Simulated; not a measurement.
# F_i (void) in SrO (Fm-3m), charge 0

Wanted: the geometry of F_i (void) at charge 0 in SrO (Fm-3m), and the states that it brings. We take a cell of 54 host atoms with 1 F put in.

Program: an electronic-structure code. Level of theory: plane-wave PAW DFT, r2SCAN; relaxation and single points of a defect supercell. Results are calculated unless marked as measured.

## 1. The structure

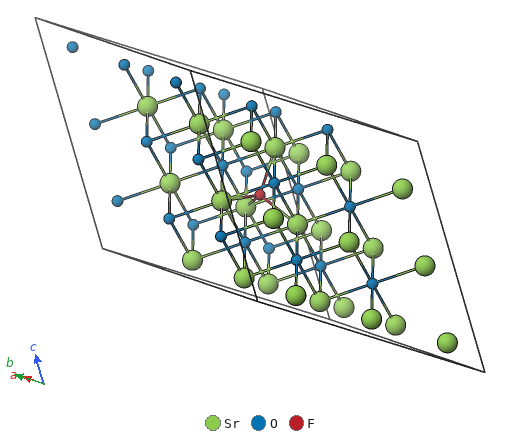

The starting structure, seen from a free direction (strontium green, oxygen blue, fluorine red). Bonds to atoms that aren't drawn are left out.

The cell holds 55 atoms: 27 Sr, 27 O and 1 F. Cell: a = 10.947 Å, b = 10.947 Å, c = 10.947 Å, α = 60.0°, β = 60.0°, γ = 60.0°. It derives from SrO (space group Fm-3m). Nearest the centre at fractional (0.250, 0.250, 0.917): F55 at 0.00 Å, O26 at 2.23 Å, Sr1 at 2.23 Å, Sr11 at 2.23 Å, O20 at 2.23 Å, Sr23 at 2.23 Å, O8 at 2.23 Å, O30 at 2.23 Å.

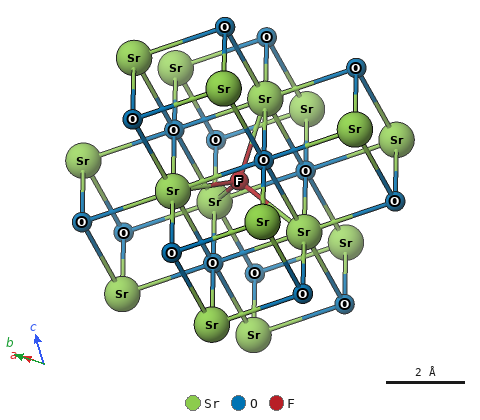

The atoms within 5 Å of the centre.

Known beforehand: the electronic dielectric constant, 3.86, and the static one, 21.43, computed on the host (DFPT, PBEsol, on the r2SCAN cell), and a cell off the functional's own equilibrium shifts the ionic part.

The cell's shortest repeat is 10.9 Å.

Spin is on, and the cell's moment is fixed at 1 μB.

## 2. Relaxation, r2SCAN

Each atom starts 0.05 Å or so off its site in a random direction: a symmetric start keeps its symmetry, and would miss off-centre moves and Jahn–Teller distortions. Forces are taken at one point at (¼, ¼, ¼). The electron count is odd, so at least one spin is unpaired; this run locks the moment at 1 μB.

q0_M1.relax/input.yaml reads:

```yaml
crystal:
  lattice:
    - [0.0, 7.74040792, 7.74040792]
    - [7.74040792, 0.0, 7.74040792]
    - [7.74040792, 7.74040792, 0.0]
  atoms:
    - { symbol: Sr, position: [0.16666667, 0.16666667, 0.16666667] }
    - { symbol: O, position: [0.0, 0.0, 0.0] }
    - { symbol: Sr, position: [0.16666667, 0.16666667, 0.5] }
    - { symbol: O, position: [0.0, 0.0, 0.33333333] }
    - { symbol: Sr, position: [0.16666667, 0.16666667, 0.83333333] }
    - { symbol: O, position: [0.0, 0.0, 0.66666667] }
    - { symbol: Sr, position: [0.16666667, 0.5, 0.16666667] }
    - { symbol: O, position: [0.0, 0.33333333, 0.0] }
    - { symbol: Sr, position: [0.16666667, 0.5, 0.5] }
    - { symbol: O, position: [0.0, 0.33333333, 0.33333333] }
    - { symbol: Sr, position: [0.16666667, 0.5, 0.83333333] }
    - { symbol: O, position: [0.0, 0.33333333, 0.66666667] }
    - { symbol: Sr, position: [0.16666667, 0.83333333, 0.16666667] }
    - { symbol: O, position: [0.0, 0.66666667, 0.0] }
    - { symbol: Sr, position: [0.16666667, 0.83333333, 0.5] }
    - { symbol: O, position: [0.0, 0.66666667, 0.33333333] }
    - { symbol: Sr, position: [0.16666667, 0.83333333, 0.83333333] }
    - { symbol: O, position: [0.0, 0.66666667, 0.66666667] }
    - { symbol: Sr, position: [0.5, 0.16666667, 0.16666667] }
    - { symbol: O, position: [0.33333333, 0.0, 0.0] }
    - { symbol: Sr, position: [0.5, 0.16666667, 0.5] }
    - { symbol: O, position: [0.33333333, 0.0, 0.33333333] }
    - { symbol: Sr, position: [0.5, 0.16666667, 0.83333333] }
    - { symbol: O, position: [0.33333333, 0.0, 0.66666667] }
    - { symbol: Sr, position: [0.5, 0.5, 0.16666667] }
    - { symbol: O, position: [0.33333333, 0.33333333, 0.0] }
    - { symbol: Sr, position: [0.5, 0.5, 0.5] }
    - { symbol: O, position: [0.33333333, 0.33333333, 0.33333333] }
    - { symbol: Sr, position: [0.5, 0.5, 0.83333333] }
    - { symbol: O, position: [0.33333333, 0.33333333, 0.66666667] }
    - { symbol: Sr, position: [0.5, 0.83333333, 0.16666667] }
    - { symbol: O, position: [0.33333333, 0.66666667, 0.0] }
    - { symbol: Sr, position: [0.5, 0.83333333, 0.5] }
    - { symbol: O, position: [0.33333333, 0.66666667, 0.33333333] }
    - { symbol: Sr, position: [0.5, 0.83333333, 0.83333333] }
    - { symbol: O, position: [0.33333333, 0.66666667, 0.66666667] }
    - { symbol: Sr, position: [0.83333333, 0.16666667, 0.16666667] }
    - { symbol: O, position: [0.66666667, 0.0, 0.0] }
    - { symbol: Sr, position: [0.83333333, 0.16666667, 0.5] }
    - { symbol: O, position: [0.66666667, 0.0, 0.33333333] }
    - { symbol: Sr, position: [0.83333333, 0.16666667, 0.83333333] }
    - { symbol: O, position: [0.66666667, 0.0, 0.66666667] }
    - { symbol: Sr, position: [0.83333333, 0.5, 0.16666667] }
    - { symbol: O, position: [0.66666667, 0.33333333, 0.0] }
    - { symbol: Sr, position: [0.83333333, 0.5, 0.5] }
    - { symbol: O, position: [0.66666667, 0.33333333, 0.33333333] }
    - { symbol: Sr, position: [0.83333333, 0.5, 0.83333333] }
    - { symbol: O, position: [0.66666667, 0.33333333, 0.66666667] }
    - { symbol: Sr, position: [0.83333333, 0.83333333, 0.16666667] }
    - { symbol: O, position: [0.66666667, 0.66666667, 0.0] }
    - { symbol: Sr, position: [0.83333333, 0.83333333, 0.5] }
    - { symbol: O, position: [0.66666667, 0.66666667, 0.33333333] }
    - { symbol: Sr, position: [0.83333333, 0.83333333, 0.83333333] }
    - { symbol: O, position: [0.66666667, 0.66666667, 0.66666667] }
    - { symbol: F, position: [0.25, 0.25, 0.916667] }
  host:
    repeats: [3, 3, 3]
    atoms:
      - { symbol: Sr, position: [0.5, 0.5, 0.5] }
      - { symbol: O, position: [0.0, 0.0, 0.0] }
basis:
  ecutwfc: 500
  xc_grid: 2
hamiltonian:
  xc: r2scan
  pseudopotentials: { kind: paw, paw: { folder: soft_1 } }
kpoints:
  mp_grid: { grid: [1, 1, 1], shift: [0.25, 0.25, 0.25] }
magnetization:
  spin_polarized: true
  initial_magnetization: 1
  spin_locking: { lock_magnetization: hard }
scf:
  occupations: { method: fixed }
  max_iter: 100
output:
  forces: true
  charged_corrections:
    epsilon: 3.86
    static_epsilon: 21.43
    defect_position: [0.25, 0.25, 0.916667]
relax:
  f_tol: 0.02
  max_steps: 80
  random_displacement: { amplitude: 0.05, seed: 4598 }
checkpoint:
  write: "../q0_M1.relax.run"
  compress: false
  write_wavefunctions: true
  write_every: 100000
```

Launch:

```sh
> dft run input.yaml --threads 4 --pin off --max-ram 7536MiB --backend cpu --events-out ev --progress --plain --runs-dir out
```

Numbers of over 12 decimals in the logs are rounded to 6 here.

Output:

```text
[... repeated set-up lines and file paths are left out, and long positions are rounded to six places ...]
Warning: This run holds its total moment fixed (magnetization.spin_locking.lock_magnetization: hard) and mixes its density by anderson or broyden (scf.mixing.algorithm, typed or taken by auto). [...]
Engine: dft, aarch64-unknown-linux-gnu
Pseudopotentials: kind: paw
Pseudopotential: Sr, paw, valence charge 10, recommended cutoff 500 eV (meta_gga), soft_1/Sr.paw
Pseudopotential: O, paw, valence charge 6, recommended cutoff 500 eV (meta_gga), soft_1/O.paw
Pseudopotential: F, paw, valence charge 7, recommended cutoff 500 eV (meta_gga), soft_1/F.paw
Functional definition: r2SCAN
  parameter k0 = 0.174
  parameter k1 = 0.065
  parameter a1 = 4.9479
  exchange = r2scan_x(k0 = k0, k1 = k1, a1 = a1)
  correlation = r2scan_c
Crystal: 55 atoms, lattice volume = 927.516 Å³
Basis set: ecut = 500 eV, 23505 PW (Γ), exchange–correlation on 160×160×160 points (8 copies of the dense FFT grid, shifted against one another)
Bands: 275, of which v1, the nominal top of the filled ones, is band 220 counted from 1 (219 counted from 0)
Symmetry: 1 space group operations
k-points: 1
Non-local potential: Sr, projectors of the file, l = 0: 3, l = 1: 2, l = 2: 2
Non-local potential: O, projectors of the file, l = 0: 2, l = 1: 2, l = 2: 1
Non-local potential: F, projectors of the file, l = 0: 2, l = 1: 2, l = 2: 1
PAW form: soft (Blöchl's): semilocal exchange-correlation on the pseudo side does not see the compensation charge
PAW frozen core: Sr, regenerated for the run's functional (the file was generated under x = pbe(κ = 0.804, μ = 0.219515), c = pbe(β = 0.066725))
PAW frozen core: O, regenerated for the run's functional (the file was generated under x = pbe(κ = 0.804, μ = 0.219515), c = pbe(β = 0.066725))
PAW frozen core: F, regenerated for the run's functional (the file was generated under x = pbe(κ = 0.804, μ = 0.219515), c = pbe(β = 0.066725))
PAW one-centre angular grid: Sr, 302 points (default); XC on 160 Gauss nodes
PAW one-centre angular grid: O, 302 points (default); XC on 160 Gauss nodes
PAW one-centre angular grid: F, 302 points (default); XC on 160 Gauss nodes
Initial density: superposition of atomic densities (chi_scale 0.1, normalization cell, long waves kept (reshape's long-wave potential 0.51 eV rms))
Starting moments: Σ|m| = 1 μB on 55 of 55 sites
Initial wavefunctions: pseudopotential atomic-orbital guess
Functional: x = r2scan, c = r2scan; τ floored in thin density (d = 2e-4 eV/Å³)
SCF iter   1: F=—  HF=-112263.834391 eV  |F-HF|=—  |Δ(HF+E_count)|=         —  Δρ=8.07e-2 (↑8.07e-2 ↓8.02e-2)  dr2=4.13e2  dr2_τ=2.15e0  dr2_m=8.91e-3  M=1.000 μB ∫|m|=1.009 μB  β_m=1.20  ethr=3.10e-3  ⟨swp⟩=14.0  Hψ=3238  notcnv=0  defer=102
preconditioner: auto → Resta (q_TF=auto, 2.409 Å⁻¹)  ε∞=3.3  [insulator: Δε(μ)=0.079 eV  Ē_g=15.882 eV  n_scr=228 (ndim 8)  ℏωp=23.9 eV  f_vac=0.000  ε∞_Penn≈3.3]
spin=Collinear: Resta preconditioning applied to the charge; magnetization (m = ρ↑ − ρ↓) channel mixes plain (no charge-response kernel on spin).
SCF iter   2: F=—  HF=-112240.159270 eV  |F-HF|=—  |Δ(HF+E_count)|=    2.37e1  Δρ=3.37e-2 (↑3.28e-2 ↓3.37e-2)  dr2=3.07e1  dr2_τ=1.58e0  dr2_m=9.88e-2  M=1.000 μB ∫|m|=1.085 μB  β_m=1.20  ethr=3.10e-3  ⟨swp⟩=6.0  Hψ=2226  notcnv=0  defer=105  κ⁻¹=1.0e0(r=1)
SCF iter   3: F=—  HF=-112236.658318 eV  |F-HF|=—  |Δ(HF+E_count)|=    3.50e0  Δρ=2.20e-2 (↑1.97e-2 ↓2.20e-2)  dr2=1.31e1  dr2_τ=1.51e-1  dr2_m=3.53e-1  M=1.000 μB ∫|m|=1.176 μB  β_m=1.20  ethr=3.10e-3  ⟨swp⟩=2.5  Hψ=991  notcnv=0  defer=102  κ⁻¹=1.2e-2(r=2)
SCF iter   4: F=—  HF=-112236.197125 eV  |F-HF|=—  |Δ(HF+E_count)|=   4.61e-1  Δρ=1.96e-2 (↑1.25e-2 ↓1.96e-2)  dr2=8.18e0  dr2_τ=1.16e-1  dr2_m=6.22e-1  M=1.000 μB ∫|m|=1.248 μB  β_m=1.20  ethr=2.98e-3  ⟨swp⟩=2.5  Hψ=980  notcnv=0  defer=105  κ⁻¹=8.6e-3(r=3)
SCF iter   5: F=—  HF=-112236.345231 eV  |F-HF|=—  |Δ(HF+E_count)|=   1.48e-1  Δρ=1.89e-2 (↑8.54e-3 ↓1.89e-2)  dr2=6.20e0  dr2_τ=9.96e-2  dr2_m=7.03e-1  M=1.000 μB ∫|m|=1.300 μB  β_m=1.20  ethr=1.86e-3  ⟨swp⟩=2.5  Hψ=977  notcnv=0  defer=105  κ⁻¹=6.9e-3(r=4)
SCF iter   6: F=—  HF=-112236.546695 eV  |F-HF|=—  |Δ(HF+E_count)|=   2.01e-1  Δρ=1.23e-2 (↑6.53e-3 ↓1.23e-2)  dr2=3.16e0  dr2_τ=4.07e-2  dr2_m=2.40e-1  M=1.000 μB ∫|m|=1.263 μB  β_m=1.20  ethr=1.41e-3  ⟨swp⟩=2.0  Hψ=974  notcnv=0  defer=106  κ⁻¹=3.6e-3(r=5)
SCF iter   7: F=—  HF=-112236.667435 eV  |F-HF|=—  |Δ(HF+E_count)|=   1.21e-1  Δρ=9.66e-3 (↑5.62e-3 ↓9.66e-3)  dr2=1.94e0  dr2_τ=2.76e-2  dr2_m=1.46e-1  M=1.000 μB ∫|m|=1.260 μB  β_m=1.20  ethr=7.20e-4  ⟨swp⟩=2.5  Hψ=866  notcnv=0  defer=107  κ⁻¹=1.2e-3(r=6)
SCF iter   8: F=—  HF=-112236.981823 eV  |F-HF|=—  |Δ(HF+E_count)|=   3.14e-1  Δρ=1.65e-2 (↑3.96e-3 ↓1.65e-2)  dr2=3.74e0  dr2_τ=6.37e-2  dr2_m=5.64e-1  M=1.000 μB ∫|m|=1.284 μB  β_m=1.20  ethr=4.42e-4  ⟨swp⟩=3.0  Hψ=849  notcnv=0  defer=107  κ⁻¹=2.8e-4(r=7)
SCF iter   9: F=—  HF=-112236.917894 eV  |F-HF|=—  |Δ(HF+E_count)|=   6.39e-2  Δρ=1.07e-2 (↑3.55e-3 ↓1.07e-2)  dr2=1.59e0  dr2_τ=2.63e-2  dr2_m=2.21e-1  M=1.000 μB ∫|m|=1.256 μB  β_m=1.20  ethr=4.42e-4  ⟨swp⟩=2.0  Hψ=783  notcnv=0  defer=106  κ⁻¹=2.0e-4(r=8)
[...]
relax step   6: F+E_penalty+E_count = -112238.57210112 eV  Δ(F+E_penalty+E_count) = -7.476e-3 eV  max|allowed force component| = 7.180e-2 eV/Å  Δτ_max = 0.0250 Å  (9 SCF iters, dr2 threshold 9.51e-7 eV, accepted)
relax step   7: F+E_penalty+E_count = -112238.57642374 eV  Δ(F+E_penalty+E_count) = -4.323e-3 eV  max|allowed force component| = 6.323e-2 eV/Å  Δτ_max = 0.0376 Å  (10 SCF iters, dr2 threshold 7.38e-7 eV, accepted)
relax step   8: F+E_penalty+E_count = -112238.57253992 eV  Δ(F+E_penalty+E_count) = +3.884e-3 eV  max|allowed force component| = 1.381e-1 eV/Å  Δτ_max = 0.0557 Å  (9 SCF iters, dr2 threshold 3.10e-6 eV, rejected (line search))
relax step   9: F+E_penalty+E_count = -112238.57779862 eV  Δ(F+E_penalty+E_count) = -1.375e-3 eV  max|allowed force component| = 2.123e-2 eV/Å  Δτ_max = 0.0276 Å  (10 SCF iters, accepted)
[...]
relax step  10: F+E_penalty+E_count = -112238.57813785 eV  Δ(F+E_penalty+E_count) = -3.392e-4 eV  max|allowed force component| = 1.257e-2 eV/Å  Δτ_max = 0.0123 Å  (9 SCF iters, accepted)
NSCF: frozen V_eff on 1 k-points
the band table was solved once a step of the walk had ended and its energy, with any forces and stress, was formed, with the checks that follow a solve (2987 applications of the Hamiltonian). They found nothing against the state; [...]
iter 1 solved again at ethr=1.92e-11 eV; its pass at ethr=3.10e-3 eV (dr2=8.42e-8 eV) is discarded
SCF iter   1: F=—  HF=-112238.578138 eV  |F-HF|=—  |Δ(HF+E_count)|=         —  Δρ=2.33e-6 (↑2.24e-6 ↓2.33e-6)  dr2=8.42e-8  dr2_τ=2.14e-9  dr2_m=9.68e-10  M=1.000 μB ∫|m|=1.167 μB  β_m=1.20  ethr=1.92e-11  ⟨swp⟩=1.0  Hψ=1532  notcnv=0
SCF iter   2: F=-112238.578138 eV  HF=-112238.578138 eV  |F-HF|=1.59e-8  |Δ(HF+E_count)|=   1.49e-8  Δρ=1.70e-6 (↑1.64e-6 ↓1.70e-6)  dr2=4.80e-8  dr2_τ=1.15e-9  dr2_m=1.15e-10  M=1.000 μB ∫|m|=1.167 μB  ethr=1.92e-11  ⟨swp⟩=3.0  Hψ=1224  notcnv=0
SCF 11 converged in 2 iterations: F = -112238.578138 eV  dr2 = 4.80e-8
NSCF: frozen V_eff on 1 k-points
the band table was solved once a step of the walk had ended and its energy, with any forces and stress, was formed, with the checks that follow a solve (1953 applications of the Hamiltonian). They found nothing against the state; [...]
SCF converged after 2 iterations
Stability not checked: this state was not tested for a lower state beside it, because the mixer in use, unlike msr1, does not test its closes by its own steps (another_mixer; see scf.mixing.algorithm and scf.lower_state_search)
Magnetization: 1.0000 μB (220.0000 up, 219.0000 down)
Absolute magnetization: 1.1664 μB (∫|ρ↑−ρ↓|, with the PAW one-centre terms)
Spin contamination: 0.0068 ħ² per cell (⟨S²⟩ above its minimum at these occupations)
Per-site moments (μB) at R_I (Å): [(-0.00103892, 0.940452), (0.0014103, 1.038319), (2.841487750763936e-5, 1.060263), [... 52 left out ...]
Free energy (F): -112238.578138 eV
Harris-Foulkes:  -112238.578138 eV  (|F-HF|=1.59e-8)
Internal energy: -112238.578138 eV  (E = F + TS)
E sigma→0 (E₀):  -112238.578138 eV
Fermi energy:    7.616139 (↑ 7.573169, ↓ 7.616139) eV
--- Per-component energies (eV) ---
  E_band       = -1909.914736
  E_kinetic    = 11161.599821
  E_local      = -24535.919485  (includes V_loc(G=0)·N_el)
  E_nonlocal   = 7765.199397
  E_hartree    = 6641.136630
  E_xc         = -6507.563815
  E_vxc        = -7562.478484  (∫ρ·V_xc dr)
  E_paw        = -77868.767656  (= ΣΔE_a)
  E_vpaw       = -2455.300657  (= ΣTr[D̂ρ^β])
  E_aug_tail   = 0.007712  (compensation charges beyond the density's cutoff)
  E_vtau       = 434.703607  (kinetic-family band-sum trace: ∫τ·v_τ [+ j·A + Jᵃ·Aᵃ] dr)
  E_ewald      = -28889.433962
  E_core_change = -4.836779  (= ΣΔE_core)
  E_smearing   = -0.000000  (= −TS)
  E_closure    = -0.000000  (closes the sum)
  Σ components = -112238.578138   (vs F -112238.578138, Δ=0.00e0)
--- Forces (eV/Å), atoms counted from 1 ---
  atom   1  Sr    -0.00294375    -0.00581736     0.00700700
  atom   2  O     -0.00030629    -0.00080586    -0.00062605
  [... 2 atoms left out ...]
  atom   5  Sr     0.00826740     0.00326163    -0.00050990
  [... 2 atoms left out ...]
  atom   8  O      0.00152833    -0.00486607    -0.00004299
  [... 1 atom left out ...]
  atom  10  O      0.00006903     0.00111337    -0.00047578
  atom  11  Sr     0.00077521     0.00574533    -0.00184107
  [... 8 atoms left out ...]
  atom  20  O      0.00446346    -0.00342925     0.01261132
  [... 2 atoms left out ...]
  atom  23  Sr     0.00879665     0.00118750    -0.00173479
  [... 2 atoms left out ...]
  atom  26  O      0.00086838     0.00105572     0.00244723
  [... 3 atoms left out ...]
  atom  30  O      0.00161750     0.00211227    -0.00390510
  [... 24 atoms left out ...]
  atom  55  F     -0.01242283    -0.00656348    -0.00421438
  max |Σ_I F_I| component: 4.66e-3 eV/Å
--- Band table (eV) ---
  k-point 0 ↑: bands = ["-25.8295", "-25.7842", "-25.7734", "-25.7326", [... 267 left out ...] "15.6966", "15.7094", "15.8895", "15.9560"]
  k-point 0 ↓: bands = ["-25.8301", "-25.7856", "-25.7749", "-25.7330", [... 267 left out ...] "15.7114", "15.7217", "15.8962", "15.9603"]
--- Relaxed structure (10 steps of the walk, 9 accepted, 0 SCFs on fresh bases) ---
  F+E_penalty+E_count = -112238.57813785 eV   max|allowed force component| = 1.257e-2 eV/Å
  atoms:
    - { symbol: Sr, position: [0.159419, 0.167352, 0.180936] }
    - { symbol: O, position: [3.921613048325128e-5, 0.001118, -0.001497] }
    [... 2 atoms left out ...]
    - { symbol: Sr, position: [0.158250, 0.167665, 0.824971] }
    [... 2 atoms left out ...]
    - { symbol: O, position: [-0.025895, 0.346895, 0.005963] }
    [... 1 atom left out ...]
    - { symbol: O, position: [-0.001511, 0.334463, 0.334775] }
    - { symbol: Sr, position: [0.170581, 0.487248, 0.837430] }
    [... 8 atoms left out ...]
    - { symbol: O, position: [0.346625, -0.038090, 0.013623] }
    [... 2 atoms left out ...]
    - { symbol: Sr, position: [0.513949, 0.167481, 0.826206] }
    [... 2 atoms left out ...]
    - { symbol: O, position: [0.339633, 0.345670, 0.006410] }
    [... 3 atoms left out ...]
    - { symbol: O, position: [0.339245, 0.346928, 0.640781] }
    [... 24 atoms left out ...]
    - { symbol: F, position: [0.262875, 0.208442, 0.929893] }
```

Run time: 7.7 min. Hardware: 4 threads of Arm Neoverse V2, shared host; peak memory 3.9 GiB; 30 min of CPU time.

Relaxation path:

| step | energy less that of the first step (eV) | largest force component (eV/Å) |
| --- | --- | --- |
| 1 | 0.0000 | 1.5753 |
| 2 | -1.2846 | 0.5661 |
| 3 | -1.5269 | 0.3008 |
| 4 | -1.6007 | 0.2155 |
| 5 | -1.6269 | 0.0815 |
| 6 | -1.6343 | 0.0718 |
| 7 | -1.6387 | 0.0632 |
| 8 | -1.6348 | 0.1381 |
| 9 | -1.6400 | 0.0212 |
| 10 | -1.6404 | 0.0126 |

Relaxation step 8 was tried and not accepted.

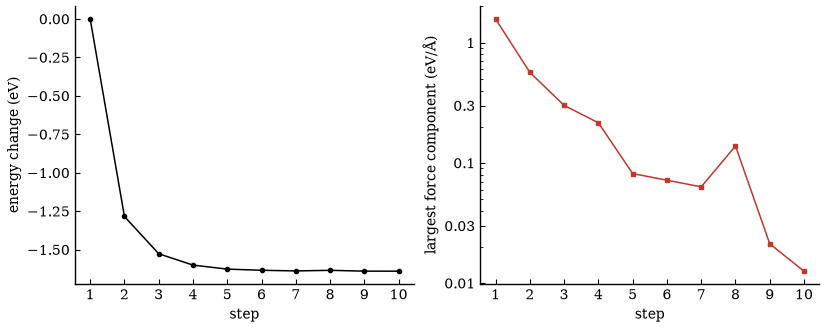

Energy and largest force along the relaxation.

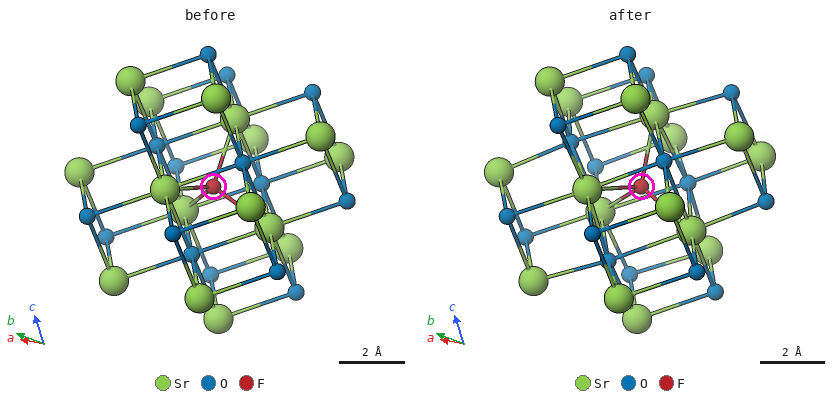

Before and after: the atoms that start within 5 Å of the centre. F55, which moves most, is ringed if it is among them.

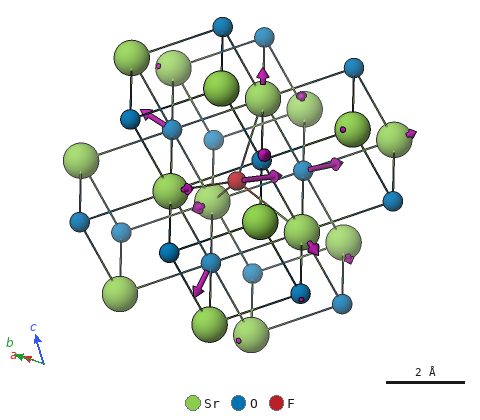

Displacements in the relaxation from the typed sites near the centre, exaggerated; the longest in the cell stands for 0.37 Å.

The atoms that moved most (Å, from the sites as typed, ahead of the random displacement):

| atom | dx | dy | dz | length |
| --- | --- | --- | --- | --- |
| F55 | -0.219 | 0.204 | -0.221 | 0.372 |
| O20 | -0.189 | 0.210 | -0.191 | 0.341 |
| O30 | -0.095 | -0.153 | 0.152 | 0.236 |
| O8 | 0.151 | -0.153 | -0.095 | 0.235 |
| O26 | 0.145 | 0.100 | 0.145 | 0.228 |
| Sr5 | -0.057 | -0.128 | -0.057 | 0.151 |
| Sr1 | 0.116 | 0.056 | -0.050 | 0.138 |
| Sr23 | -0.049 | 0.054 | 0.115 | 0.136 |

The largest force component ends at 0.0126 eV/Å, within the tolerance of 0.02 eV/Å. The energy fell by 1.64 eV, counted from the randomly displaced start.

Neighbours of F55 at the end:

| atom | distance (Å) |
| --- | --- |
| O20 | 2.204 |
| Sr5 | 2.274 |
| Sr1 | 2.280 |
| Sr23 | 2.280 |
| Sr11 | 2.492 |
| O8 | 2.612 |
| O30 | 2.615 |
| O26 | 2.625 |

[end of part 1 of 2]

[Logs are printed without paths, hosts, clocks, repeated set-up lines and the standing remarks that a program may print on its own settings, such as how far it seeks lower states.]

[Hosts, paths, dates, database ids (printed as entryN), source tags and the programs' standing remarks are cut or masked in the printed files.]

[A defect's name tells the site on which it was built; relaxed atoms can leave that site.]

[For some hosts the program warned that the k-mesh of the response run may be too coarse for force constants and the static dielectric constant; such warnings are not shown here.]
